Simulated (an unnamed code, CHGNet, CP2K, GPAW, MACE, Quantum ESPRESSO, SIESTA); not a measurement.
## GPAW on void in CaCrP2O7 (66 atoms): settings against a plane-wave reference

How do the settings of GPAW change the result for void in CaCrP2O7 (66 atoms)? A plane-wave run serves as the yardstick.

Method: the method is named at each step, in GPAW 26.7.0.

### Step 1. Starting point

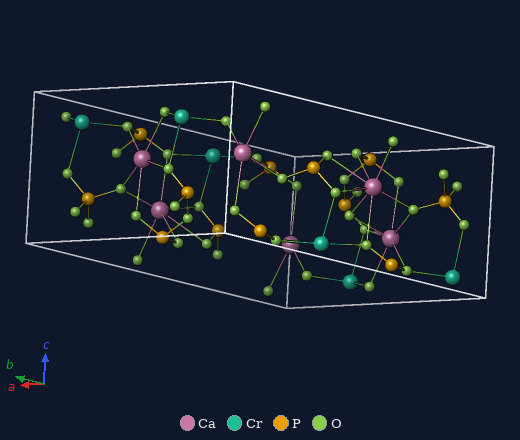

The cell as given, from a free direction (calcium pink, chromium teal, phosphorus orange, oxygen green). Some periodic images of atoms are drawn too.

The cell holds 66 atoms: 6 Ca, 6 Cr, 12 P and 42 O. Cell: a = 12.624 Å, b = 12.998 Å, c = 6.916 Å, α = 83.1°, β = 88.4°, γ = 67.7°. It derives from CaCrP2O7 (P-1 (measured, COD)), repeated 2×2×1. P-1 (COD entry) CaCrP2O7 (cell 6.312, 6.499, 6.916, 83.12, 88.37, 67.72), 2 x 2 x 1 conventional cells, the 2 Ca, 2 Cr, 4 P, 14 O nearest the centre removed; not relaxed, displaced by a Gaussian of 0.02 Å. Then every atom was moved at random, 0.03 Å r.m.s. a Cartesian component. Nearest the centre at fractional (0.524, 0.508, 0.525): O26 at 3.97 Å, O46 at 3.97 Å, O28 at 4.14 Å, O42 at 4.23 Å, O13 at 4.24 Å, O66 at 4.28 Å, P40 at 4.39 Å, O29 at 4.41 Å.

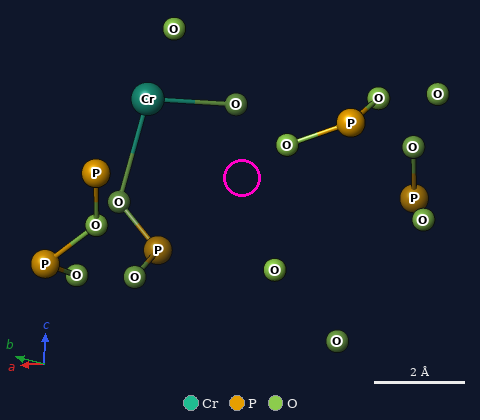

The atoms within 5 Å of the centre. A ring marks the centre wherever it is empty. Bonds to atoms that aren't drawn are left out.

The yardstick, on the same geometry:

```
method                 : Kohn-Sham DFT, PBE, SSSP efficiency 1.3.0 pseudopotentials, plane waves (Quantum ESPRESSO 7.5); sssp-pbe-1.3.0-efficiency, cutoffs 60/480 Ry, Γ point
r.m.s. force component : 2.12 eV/Å
longest force          : 8.834 eV/Å
pressure               : 3.565 GPa
time                   : 14 min on 4 MPI ranks of Arm Neoverse V2, shared host
CPU time               : 56 min
```

### Step 2. PBE, LCAO dzp, h 0.18 Å

Method: Kohn-Sham DFT, PBE, PAW, atomic orbitals (dzp).

File run.py:

```python
import numpy as np
from ase.io import read
from gpaw import GPAW, FermiDirac

atoms = read("structure.xyz")
atoms.calc = GPAW(
    mode="lcao",
    basis="dzp",
    h=0.18,
    xc="PBE",
    kpts={"size": (1, 1, 1), "gamma": True},
    occupations=FermiDirac(0.05),
    maxiter=200,
    symmetry={"point_group": False},
    txt="gpaw.txt",
)
energy = atoms.get_potential_energy(force_consistent=True)
forces = atoms.get_forces()
print(f"energy {energy:.6f} eV")
print("forces (eV/A)")
for i, (a, f) in enumerate(zip(atoms, forces)):
    print(f"{i:4d} {a.symbol:2s} {f[0]:10.5f} {f[1]:10.5f} {f[2]:10.5f}")
print(f"Fermi level {atoms.calc.get_fermi_level():.4f} eV")
for k in range(len(atoms.calc.get_ibz_k_points())):
    for s in range(atoms.calc.get_number_of_spins()):
        e = atoms.calc.get_eigenvalues(kpt=k, spin=s)
        n = np.searchsorted(e, atoms.calc.get_fermi_level())
        print(f"k {k} spin {s} levels about the Fermi level:", np.round(e[max(n - 6, 0):n], 4).tolist(), "|", np.round(e[n:n + 6], 4).tolist())
```

File structure.xyz:

```xyz
66
Lattice="12.62400 0.00000 0.00000 4.92797 12.02760 0.00000 0.19673 0.81471 6.86503" Properties=species:S:1:pos:R:3:initial_magmoms:R:1 pbc="T T T"
Ca 5.23745 1.85179 2.67475 0.0
Ca 3.68381 4.96731 4.17785 0.0
Cr 2.02117 0.73762 1.03346 3.0
P 6.29213 2.91081 6.11139 0.0
P 2.68027 4.00838 0.76470 0.0
P 2.19753 1.78997 4.31158 0.0
O 5.37176 1.79211 5.33900 0.0
O 3.52187 4.94366 1.47221 0.0
O 1.40471 2.92863 5.23390 0.0
O 6.43282 1.53041 0.55655 0.0
O 2.54160 5.28443 6.18313 0.0
O 3.22031 2.69053 3.71707 0.0
O 5.74637 4.14901 3.15167 0.0
O 2.63196 0.78185 5.28985 0.0
O 1.27581 1.28319 3.30977 0.0
O 5.80990 4.27521 6.01809 0.0
O 3.15876 2.55546 0.89863 0.0
Ca 6.20884 10.93945 4.26771 0.0
Cr 4.48761 6.82816 1.06902 3.0
Cr 9.39080 12.00560 5.79518 3.0
P 5.15919 10.07403 0.82154 0.0
P 4.63746 7.92636 4.33307 0.0
P 9.33285 10.93271 2.53862 0.0
O 6.05939 10.99900 1.56282 0.0
O 3.76701 8.89848 5.19497 0.0
O 10.14787 9.86866 1.65612 0.0
O 4.85811 11.32476 6.27999 0.0
O 5.71007 8.72383 3.64828 0.0
O 5.13173 6.72303 5.23836 0.0
O 8.83177 12.06696 1.58129 0.0
O 3.69615 7.22639 3.31993 0.0
O 10.16207 11.55272 3.51050 0.0
O 8.22773 10.32569 5.99674 0.0
O 5.69636 8.49730 0.82428 0.0
Ca 11.59277 1.83751 2.62738 0.0
Cr 8.39886 0.85121 1.02879 3.0
Cr 13.20332 5.97533 5.73045 3.0
P 12.61811 2.89807 5.98480 0.0
P 8.48745 1.88810 4.35202 0.0
P 13.16723 4.94451 2.51418 0.0
O 11.76022 1.89411 5.36035 0.0
O 7.68683 2.94041 5.22676 0.0
O 13.95929 3.96314 1.68379 0.0
O 12.79271 1.60611 0.57117 0.0
O 8.97670 0.78130 5.27001 0.0
O 12.60343 6.06484 1.57333 0.0
O 7.58414 1.28710 3.33963 0.0
O 14.03623 5.53426 3.50261 0.0
O 12.14698 4.26183 6.02393 0.0
O 9.48364 2.56407 0.91030 0.0
Ca 13.95275 8.00203 2.67214 0.0
Ca 12.51894 10.98970 4.21176 0.0
Cr 15.67946 12.03143 5.77473 3.0
P 15.07471 8.86009 6.03800 0.0
P 11.45420 9.98163 0.78179 0.0
P 15.58258 10.97606 2.46915 0.0
O 14.15074 7.88745 5.32582 0.0
O 12.32107 10.99363 1.55102 0.0
O 16.45049 9.88519 1.67486 0.0
O 15.31021 7.56450 0.50959 0.0
O 11.25357 11.29356 6.28370 0.0
O 14.46695 10.13248 3.12318 0.0
O 15.10048 12.10951 1.54353 0.0
O 16.54414 11.58001 3.52657 0.0
O 14.58377 10.23631 6.00374 0.0
O 11.92083 8.50766 0.93186 0.0
```

Launch:

```console
$ OMP_NUM_THREADS=1 python run.py > output.txt
```

What it wrote:

```text
energy -435.787284 eV
forces (eV/A)
   0 Ca    0.23074    1.46114    0.17210
   1 Ca    1.85863   -0.06622    0.11741
   2 Cr    0.56618    1.12593    0.03303
   3 P    -1.80055   -1.70220   -5.09454
   4 P    -1.49492   -3.45663   -2.65733
   5 P     0.76965    6.10305    1.50074
   6 O     0.00462   -0.34139    0.11623
   7 O     4.63353    5.07703    3.03279
   8 O     0.58417    0.22820   -0.67634
   9 O     2.36209   -2.29880    5.71527
  10 O    -1.21425    0.13583   -0.23549
  11 O     2.54568    1.07395   -1.17796
  12 O    -0.59690   -0.21857   -0.25851
  13 O     1.46245   -3.98334    3.19829
  14 O    -4.41636   -3.08324   -3.99885
  15 O    -2.02701    3.37231   -0.02624
  16 O    -0.02390   -1.94746   -0.37951
  17 Ca    0.32607   -1.15634    0.12814
  18 Cr    0.65207   -0.02729    0.06454
  19 Cr   -1.39207   -1.72039    0.25473
  20 P     0.95937   -6.40608   -1.46641
  21 P     3.12161   -4.35881    0.71428
  22 P    -7.30832   -5.14999   -4.24780
  23 O     2.21442    2.32546    1.29433
[...]
58 O    -2.00182   -0.50906    0.44893
  59 O     0.55991   -1.15393    4.41204
  60 O    -0.79979    0.81870   -3.79865
  61 O    -0.82512   -0.03919    0.24191
  62 O     0.23435    0.39306   -0.70025
  63 O     0.21805    0.95881    0.49189
  64 O    -2.03366    5.78881   -0.09121
  65 O     1.25876    0.89603   -0.41272
Fermi level 2.7805 eV
k 0 spin 0 levels about the Fermi level: [2.5775, 2.6416, 2.6606, 2.7174, 2.7494, 2.7685] | [2.8751, 2.9402, 3.0411, 3.1064, 3.1709, 3.3612]
k 0 spin 1 levels about the Fermi level: [1.6581, 1.7672, 1.8121, 1.9353, 1.9977, 2.1639] | [4.8379, 4.8839, 4.9447, 4.9861, 5.0368, 5.0741]
```

gpaw.txt:

```text
Input parameters:
  mode=LCAO(),
  basis={'default': 'dzp'},
  h=0.18,
  kpts=MonkhorstPack(size=(1, 1, 1), gamma=True),
  maxiter=200,
  occupations=Occupations(name='fermi-dirac', width=0.05, fixmagmom=False),
  symmetry=Symmetry(point_group=False),
  xc=XC(name='PBE')
Unit cell  # Å
| periodic |         x |         y |        z |   lengths |    angles |
|----------|-----------|-----------|----------|-----------|-----------|
|      yes | 12.624000 |  0.000000 | 0.000000 | 12.624000 | 83.119980 |
|      yes |  4.927970 | 12.027600 | 0.000000 | 12.998002 | 88.369966 |
|      yes |  0.196730 |  0.814710 | 6.865030 |  6.916003 | 67.720018 |
Number of symmetries: 1
Symmetry operations  # r_c * U_cc + t_c -> r_c
|   | kind |            matrix            |
|---|------|------------------------------|
| 0 |  E   |  1, 0, 0,  0, 1, 0,  0, 0, 1 |
BZ-sampling:
  Number of BZ points: 1
  Number of IBZ points: 1
  Monkhorst-Pack size: [1, 1, 1]
  Monkhorst-Pack shift: [0, 0, 0]
[... lines left out ...]
  Fermi-Dirac:
[... lines left out ...]
convergence criteria:
- Maximum [total energy] change in last 3 cyles: 0.0005 eV / valence electron
[... lines left out ...]
|iter:  26| -435.734244 |      c| -1.31 | +18.3177|
|iter:  27| -435.772451 |      c| -1.95 | +17.7944|
|iter:  28| -435.722560c|      c| -1.95 | +18.2623|
|iter:  29| -435.734586c|      c| -2.02 | +18.1857|
|iter:  30| -435.863885c|      c| -2.09 | +18.0452|
[...]
|iter:  52| -435.708946c|      c| -3.99 | +17.9989|
|iter:  53| -435.709152c|      c| -3.76 | +17.9988|
|iter:  54| -435.709299c|      c| -4.27c| +17.9992|
Converged in 54 steps
Energy contributions relative to reference atoms: (reference = -479910.240643)
Energy contributions:
  Kinetic:         401.812524
  Coulomb:        -343.928259
  Zero:              7.693856
  External:          0.000000
  Xc:             -501.209435
  Entropy:          -0.155970
  Spinorbit:         0.000000
  ----------------------------
  Free energy:    -435.787284
  Extrapolated:   -435.709299
dipole moment: (6.298198, 3.289084, -4.099470)  # |e|*Ang
Total magnetic moment: (0.000000, 0.000000, 17.999160)
Local magnetic moments
|        x |        y |         z |
|----------|----------|-----------|
| 0.000000 | 0.000000 |  0.002352 |  # Ca   0
| 0.000000 | 0.000000 |  0.003444 |  # Ca   1
| 0.000000 | 0.000000 |  3.359709 |  # Cr   2
[...]
| 0.000000 | 0.000000 | -0.007340 |  # O   64
| 0.000000 | 0.000000 | -0.011324 |  # O   65
Fermi level: 2.781
Eigenvalues  # (at kpt = [0.000, 0.000, 0.000])
| band index |      eig [eV] | occ [0-1] |      eig [eV] | occ [0-1] |
|------------|---------------|-----------|---------------|-----------|
|          0 |       -38.604 |     1.000 |       -38.604 |     1.000 |
|        ... |               |           |               |           |
|        197 |         1.901 |     1.000 |         4.945 |     0.000 |
|        198 |         1.907 |     1.000 |         4.986 |     0.000 |
[...]
|        211 |         2.717 |     0.780 |         5.357 |     0.000 |
|        ... |               |           |               |           |
|        259 |         9.037 |     0.000 |         9.074 |     0.000 |
Gap: 0.107 eV
Transition (v -> c):
  (s=0, k=0, n=213, [0.00, 0.00, 0.00]) -> (s=0, k=0, n=214, [0.00, 0.00, 0.00])
No difference between direct/indirect transitions
  Init:    11.171  # ╸
```

Banners, paths, timers and routine set-up lines are dropped from the logs unmarked, and long logs keep their key lines alone; longer cuts are marked.

Compared with the plane-wave run:

```
r.m.s. force component                  : 2.483 eV/Å
r.m.s. difference of force components   : 563.3 meV/Å
longest difference of force vectors     : 1651 meV/Å
force difference over r.m.s. force      : 26.56 %
slope of forces against the reference's : 1.15
correlation of force components         : 0.9823
```

This run lies far from the reference in forces at the same functional. Basis and potentials both differ; the latter hold 408 valence electrons against the reference's 456.

Length of the force difference by element (eV/Å):

```tsv
element	atoms	mean	most
Ca	6	0.067	0.090
Cr	6	0.27	0.44
O	42	1.1	1.7
P	12	0.52	1.2
```

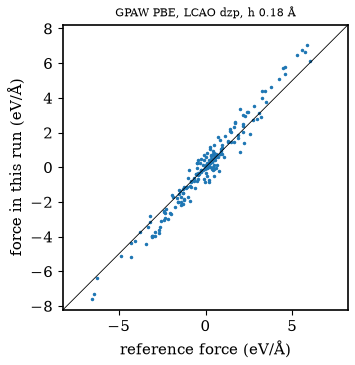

Force components against those of the reference; the line marks equality.

Local excerpt of 11 atoms (numbers count through the whole input) about O32, which bears the longest force; x, y, z are measured from there.

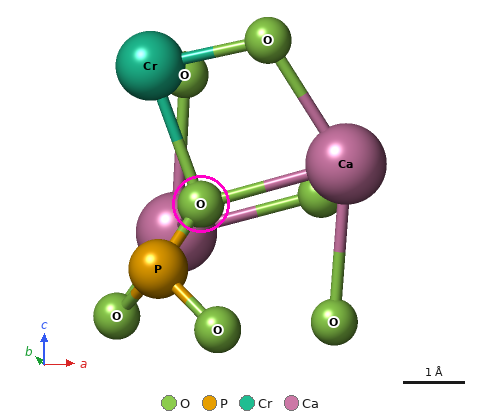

The atoms of the table, within 3.0 Å (arrows a, b, c point along x, y, z); some may hide others; the central atom is ringed.

```tsv
atom	x	y	z	distance (Å)	bonds	Fx	Fy	Fz (eV/Å)
O32	0.00	0.00	0.00	0.00	3	6.67	3.97	7.04
P23	-0.83	-0.62	-0.97	1.42	3	-7.31	-5.15	-4.25
O30	-1.33	0.51	-1.93	2.40	3	-1.08	1.56	-1.82
Cr20	-0.77	0.45	2.28	2.45	4	-1.39	-1.72	0.25
Ca1	0.00	2.33	-0.84	2.47	8	0.23	1.46	0.17
O26	-0.01	-1.68	-1.85	2.50	2	-2.64	-0.72	1.04
Ca52	2.36	-0.56	0.70	2.52	7	-0.15	0.76	0.10
O7	0.14	2.27	1.83	2.92	3	0.00	-0.34	0.12
O47	2.35	1.76	-0.17	2.94	3	-3.46	-2.90	-3.64
O58	2.16	-0.56	-1.96	2.97	3	1.78	2.09	0.83
O61	1.09	-0.26	2.77	2.99	3	-0.80	0.82	-3.80
```

Atoms are counted from 1 here, from 0 in the log.

Forces lie 27 % from the reference's.

### Step 3. PBE, plane waves 550 eV

Method: Kohn-Sham DFT, PBE, PAW, plane waves.

run.py, as its differences from that of step 2:

```diff
@@ -2,3 +2,4 @@
 from ase.io import read
-from gpaw import GPAW, FermiDirac
+from gpaw import GPAW, FermiDirac, PW
+from ase.parallel import parprint as print
 
@@ -6,5 +7,3 @@
 atoms.calc = GPAW(
-    mode="lcao",
-    basis="dzp",
-    h=0.18,
+    mode=PW(550),
     xc="PBE",
@@ -14,2 +13,3 @@
     symmetry={"point_group": False},
+    nbands=272,
     txt="gpaw.txt",
@@ -22,2 +22,6 @@
     print(f"{i:4d} {a.symbol:2s} {f[0]:10.5f} {f[1]:10.5f} {f[2]:10.5f}")
+stress = -atoms.get_stress(voigt=False) * 160.21766
+print("stress (GPa, compression positive)")
+for row in stress:
+    print(" ".join(f"{x:10.4f}" for x in row))
 print(f"Fermi level {atoms.calc.get_fermi_level():.4f} eV")
```

structure.xyz is that of step 2.

Launch:

```console
$ OMP_NUM_THREADS=1 mpirun -np 4 gpaw python run.py > output.txt
```

What it wrote:

```text
energy -469.153825 eV
forces (eV/A)
   0 Ca    0.26030    1.50021    0.18881
   1 Ca    1.86890   -0.05336    0.06236
   2 Cr    0.56989    1.00958    0.18142
   3 P    -1.70099   -1.52829   -4.93653
   4 P    -1.33512   -3.37252   -2.43569
   5 P     0.82369    6.04578    1.34985
   6 O     0.42617    0.09003    0.60466
   7 O     3.94812    4.40483    2.33915
   8 O     0.11401   -0.36900   -0.66558
   9 O     2.18341   -1.82946    4.67849
  10 O    -1.11060   -0.12425    0.67059
  11 O     1.86144    0.43592   -0.68003
[...]
61 O    -0.11300    0.49368   -0.23016
  62 O     0.35496   -0.35693   -0.14161
  63 O    -0.41747    0.49486   -0.16501
  64 O    -1.54407    4.80603   -0.03919
  65 O     1.01192    1.82021   -0.53589
stress (GPa, compression positive)
   -2.8778    -1.0330     1.9932
   -1.0330    -3.8916     1.9644
    1.9932     1.9644    -0.8046
Fermi level 2.7880 eV
k 0 spin 0 levels about the Fermi level: [2.5907, 2.6336, 2.6809, 2.7347, 2.7623, 2.77] | [2.8681, 2.9344, 3.0686, 3.1128, 3.1798, 3.3952]
k 0 spin 1 levels about the Fermi level: [1.6786, 1.7597, 1.8247, 1.859, 1.9628, 2.1335] | [4.8329, 4.9243, 4.9767, 5.0234, 5.0785, 5.1075]
```

gpaw.txt:

```text
Input parameters:
  mode=PW(ecut=550.0),
  kpts=MonkhorstPack(size=(1, 1, 1), gamma=True),
  maxiter=200,
  nbands=272,
  occupations=Occupations(name='fermi-dirac', width=0.05, fixmagmom=False),
  symmetry=Symmetry(point_group=False),
  xc=XC(name='PBE')
Diagonalizing LCAO Hamiltonian
Converting LCAO to pw mode
Unit cell  # Å
[... lines left out ...]
  Converge bands: occupied
[... lines left out ...]
  Fermi-Dirac:
[... lines left out ...]
convergence criteria:
- Maximum [total energy] change in last 3 cyles: 0.0005 eV / valence electron
[... lines left out ...]
Converged in 62 steps
[... lines left out ...]
  Free energy:    -469.153825
[... lines left out ...]
Fermi level: 2.788
[... lines left out ...]
|          0 |       -38.598 |     1.000 |       -38.597 |     1.000 |
|        ... |               |           |               |           |
|        197 |         1.918 |     1.000 |         4.977 |     0.000 |
|        198 |         1.931 |     1.000 |         5.023 |     0.000 |
[...]
|        211 |         2.735 |     0.744 |         5.419 |     0.000 |
|        ... |               |           |               |           |
|        271 |         9.662 |     0.000 |         9.744 |     0.000 |
Gap: 0.098 eV
Transition (v -> c):
  (s=0, k=0, n=213, [0.00, 0.00, 0.00]) -> (s=0, k=0, n=214, [0.00, 0.00, 0.00])
No difference between direct/indirect transitions
Stress tensor  # eV/Ang^3
|         x |         y |         z |
|-----------|-----------|-----------|
|  0.017962 |  0.006448 | -0.012441 |
|  0.006448 |  0.024290 | -0.012261 |
| -0.012441 | -0.012261 |  0.005022 |
```

Numbers from this run, and their distance from the reference:

```yaml
r_m_s_force_component: 2.182 eV/Å
r_m_s_difference_of_force_components: 101.5 meV/Å
longest_difference_of_force_vectors: 352.9 meV/Å
force_difference_over_r_m_s_force: 4.785 %
slope_of_forces_against_the_reference_s: 1.028
correlation_of_force_components: 0.9993
pressure: -2.525 GPa
pressure_difference: -6.09 GPa
```

This run lies far from the reference in pressure at the same functional. Basis and potentials both differ; the latter hold 408 valence electrons against the reference's 456.

Against the first run (27 %), the force difference from the reference is 4.8 %.

The run ends at a pressure of -2.52 GPa, with forces up to 9.2 eV/Å.

(Part 1 of 2 ends here.)

[Also dropped from logs without a mark: logging warnings of Python, and SIESTA's first energy breakdown and zero terms.]

[Logs are printed without paths, hosts, clocks, repeated set-up lines and the standing remarks that a program may print on its own settings, such as how far it seeks lower states.]

[Hosts, paths, dates, database ids (printed as entryN), source tags and the programs' standing remarks are cut or masked in the printed files.]
